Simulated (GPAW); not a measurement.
System: V₃Au, space group Pm-3n (No. 223).

Input file:
```
from ase.eos import EquationOfState
from ase.io import Trajectory
from ase.spacegroup import crystal
from ase.units import GPa
from gpaw import GPAW, PW

# Au 2a
# V 6c
atoms = crystal(['Au', 'V'],
                basis=[[0.0, 0.0, 0.0],
                       [0.0, 0.5, 0.75]],
                spacegroup=223, setting=1,  # Pm-3n
                cellpar=[4.85319099, 4.85319099, 4.85319099, 90.0, 90.0, 90.0],
                primitive_cell=True)
atoms.set_initial_magnetic_moments([0.0, 0.0, 2.0, 2.0, 2.0, 2.0, 2.0, 2.0])

traj = Trajectory('eos.traj', 'w')
volumes, energies = [], []
for x in [0.94, 0.96, 0.98, 1.0, 1.02, 1.04, 1.06]:
    a = atoms.copy()
    a.set_cell(atoms.cell * x**(1 / 3), scale_atoms=True)
    calc = GPAW(mode=PW(600),
                xc={'name': 'C09-vdW', 'backend': 'libvdwxc'},
                kpts={'size': (4, 4, 4), 'gamma': True},
                occupations={'name': 'fermi-dirac', 'width': 0.05},
                nbands=87,
                convergence={'density': 1e-05, 'energy': 1e-05},
                maxiter=150,
                txt=f'eos-{x:.2f}.txt')
    a.calc = calc
    energies.append(a.get_potential_energy(force_consistent=True))
    volumes.append(a.get_volume())
    calc.write(f'eos-{x:.2f}.gpw')
    traj.write(a)
    print(f'{x:.2f} {volumes[-1]:10.4f} A^3 {energies[-1]:14.6f} eV', flush=True)

v0, e0, B = EquationOfState(volumes, energies, eos='birchmurnaghan').fit()
print(f'V0 = {v0:.4f} A^3, E0 = {e0:.6f} eV, B0 = {B / GPa:.2f} GPa')
```

Launched with:
```bash
OMP_NUM_THREADS=1 python run.py
```

How it was computed, with GPAW 26.7.0: PAW DFT in plane waves, on a grid or in atomic orbitals, collinear spins; energies at scaled volumes of the given cell, shape and fractions fixed, counted from the fit's minimum, third-order Birch-Murnaghan fit. Level: C09-vdW, collinear spin.

- k mesh: 4×4×4
- occupations: Fermi–Dirac
- smearing width: 0.05 eV
- potentials: GPAW PAW data sets (gpaw data 1.2.1)
- wave cutoff: 600 eV
- program settings: basis pw

Describe the result: the energy against volume. The volume takes the values 13.43, 13.72, 14.00, 14.29, 14.57, 14.86, 15.15 Å³/atom.

A third-order Birch–Murnaghan fit gives V0 = 14.34 Å³/atom, B0 = 198 GPa and B′ = 4.5. The energy is 39.86 meV/atom at volume 13.43 Å³/atom and 25.41 meV/atom at 15.15 Å³/atom; the lowest computed point is at volume 14.29 Å³/atom (0.10 meV/atom).

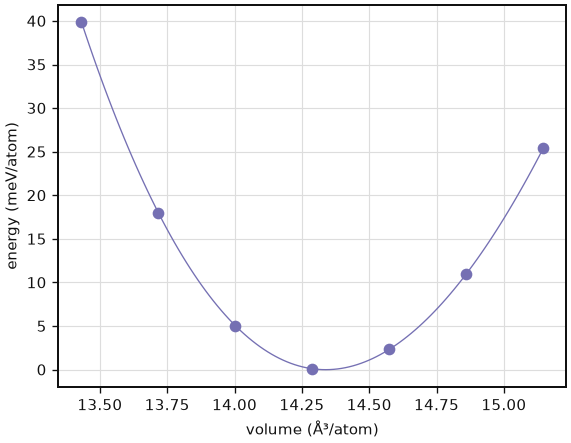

Keep in mind: coarse k mesh; spin-orbit coupling left out, heavy elements.

Cost: the C09-vdW equation of state behind this (8 atoms in its input) took 19 min of wall time on one thread of Intel Xeon Platinum 8488C (Sapphire Rapids). The host was shared with other jobs, which can slow a run.
